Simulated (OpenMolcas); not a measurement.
Multiconfigurational calculation, with input and output: Pr⁴⁺

System: Pr⁴⁺, among 6 point charges of −1 e at 3.19 Å, tetragonal octahedron (D4h), axial distortion 0.96, whose field is part of the energies.
Method: state-averaged SS-CASPT2, IPEA shift 0.25, imaginary shift 0.1 hartree, closed shells 5s 5p correlated, active space 1 electron in the shell 4f, basis ANO-RCC-VDZP, DKH2 scalar Hamiltonian, spin-orbit coupling by RASSI with atomic mean-field integrals (OpenMolcas).

Input file:
```
&GATEWAY
Coord
1

Pr 0.0 0.0 0.0
Basis=ANO-RCC-VDZP
Group=XYZ
NoMove
AngMom=0.0 0.0 0.0
AMFI
XField
3 Angstrom 0
3.190000 0.000000 0.000000 -1.000000
0.000000 3.190000 0.000000 -1.000000
0.000000 0.000000 3.062400 -1.000000
&SEWARD
&RASSCF
FileOrb=start.orb
Symmetry=2
Spin=2
nActEl=1 0 0
Inactive=15 12
Ras2=0 7
CIRoot=7 7 1
SDav=7
CIMx=300
Iter=120 100
PrWF=0.3
OrbListing=Nothing
MaxOrb=0
>>> COPY $Project.JobIph JOB001
&RASSI
NrOfJobIphs=1 7
1 2 3 4 5 6 7
IphNames
JOB001
EJob
SpinOrbit
DIPRint=1.0
SOCoupling=1000.0
Subsets=2
Property=9
'ANGMOM' 1 'ANGMOM' 2 'ANGMOM' 3 'MLTPL  1' 1 'MLTPL  1' 2 'MLTPL  1' 3
'AMFI' 1 'AMFI' 2 'AMFI' 3
SOProperty=3
'ANGMOM' 1 'ANGMOM' 2 'ANGMOM' 3
>>> COPY JOB001 $Project.JobIph
&CASPT2
Multistate=7 1 2 3 4 5 6 7
NoMult
Frozen=14 9
IPEA=0.25
Imaginary=0.1
MaxIter=60
WThr=0.0 0.3 0.05
PrWF=0.5
NoMix
```

The file start.orb holds starting orbitals from an earlier step. A driver script formed the levels outside the program, from RASSI's spin-orbit matrix and the CASPT2 energies (for multi-state variants, the effective Hamiltonian), averaged over the components of each term or state. The log and the time are those of the CASPT2 step.

Launched with:
```bash
OMP_NUM_THREADS=1 MOLCAS_MEM=2252 MOLCAS_PROJECT=a pymolcas a.inp > a.log  # once for each step of the input, in one work folder
```

Output (extracts):
```
--- CASPT2 ---
Orbital specifications:
      -----------------------

      Symmetry species                           1   2
                                                ag  au
      Frozen orbitals                           14   9
      Inactive orbitals                          1   3
      Active orbitals                            0   7
      Secondary orbitals                        21  13
      Deleted orbitals                           0   0
      Number of basis functions                 36  32
Type of calculation                        SS-CASPT2
      Fock operator                              state-specific
      IPEA shift                                 0.25
      Real shift                                 0.00
      Imaginary shift                            0.10
      The input orbitals will be transformed to quasi-canonical
Reference energy:       -9231.1397956397
      E2 (Non-variational):      -0.1638206488
      Shift correction:          -0.0001406689
      E2 (Variational):          -0.1639613177
      Total energy:           -9231.3037569574
      Residual norm:              0.0000002182
      Reference weight:           0.95547
      Contributions to the CASPT2 correlation energy
      Active & Virtual Only:         -0.0000000000
      One Inactive Excited:          -0.0204123164
      Two Inactive Excited:          -0.1434083324
Reference energy:       -9231.1396069386
      E2 (Non-variational):      -0.1643040290
      Shift correction:          -0.0001431750
      E2 (Variational):          -0.1644472041
      Total energy:           -9231.3040541427
      Residual norm:              0.0000002579
      Reference weight:           0.95514
      Contributions to the CASPT2 correlation energy
      Active & Virtual Only:         -0.0000000001
      One Inactive Excited:          -0.0209339837
      Two Inactive Excited:          -0.1433700452
::    CASPT2 Root  1     Total energy:  -9231.30375696
::    CASPT2 Root  2     Total energy:  -9231.30405414
::    CASPT2 Root  3     Total energy:  -9231.30405417
::    CASPT2 Root  4     Total energy:  -9231.30349095
::    CASPT2 Root  5     Total energy:  -9231.30380031
::    CASPT2 Root  6     Total energy:  -9231.30380030
::    CASPT2 Root  7     Total energy:  -9231.30306374
```

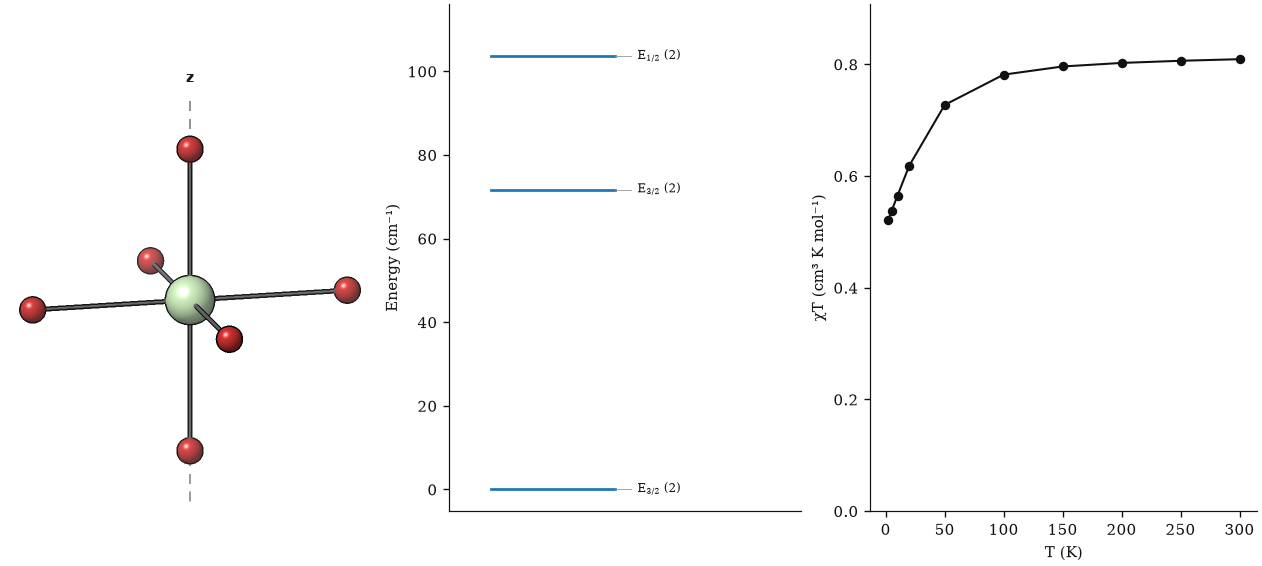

Fig. 1: Pr⁴⁺ (4f) among 6 point charges of −1 e at 3.19 Å, arranged as: tetragonal octahedron (D4h), axial distortion 0.96, with its levels and susceptibility. Labels give the representation in O, Td, D4 or D3 as the site allows (double group for half-integer spin) where it could be assigned and, in brackets, the degeneracy; spin-free states, where drawn, share the zero of the spin-orbit levels. Powder susceptibility by Van Vleck's formula. The ground level is E₃/₂, a Kramers doublet, 100 % from states of spin multiplicity 2, effective J = 2.50, with |mJ| = 5/2 the largest share (93 %). Its principal g values are 0.98, 0.98 and 3.79, easy-axis. The next level lies at 72 cm⁻¹ (E₃/₂). The lowest J multiplet spreads over 104 cm⁻¹. χT is 0.521 cm³ K mol⁻¹ at 2 K and 0.809 at 300 K, an effective moment of 2.54 μB.

Summary:

- outcome: converged
- energy of the lowest spin-free term: −9231.30405 hartree
- energy of the lowest spin-orbit level: −9231.31218 hartree
- CASPT2 correlation energy: −0.1643 hartree
- largest spread among components of a term: 0.0 cm⁻¹
- lowest reference weight: 0.955
- hardware: 1 thread of Intel Xeon (Granite Rapids), 192 GiB of memory available, shared host
- wall time: 0.97 s

Notes:

Caveats: point charges have no covalency.
